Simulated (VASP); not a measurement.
# The band structure of Fe₅B₂Si by spin

Fe₅B₂Si, tetragonal, space group I4/mcm (No. 140); a = 5.470 Å and c = 10.199 Å. Computed with rev-vdW-DF2 in VASP (6 × 6 × 6 k-points). The cell of 16 atoms carries a moment of 15.61 μB. Zero is the Fermi level, the same for both spins.

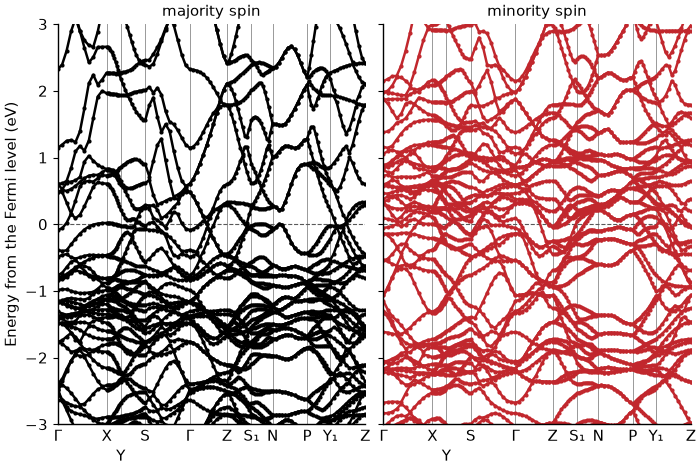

Two majority bands cross the Fermi level. Seven minority bands cross the Fermi level. The bands are those of this one magnetic state; whether another order of the moments lies lower isn't tested here.

Cost of the run (VASP, SCF and bands, rev-vdW-DF2, spin-polarised, Fe5SiB2, 16 atoms, k-mesh 6×6×6, cutoff 420 eV): 10 min of wall time on 8 MPI ranks of Intel Xeon 6975P-C (Granite Rapids), shared host.
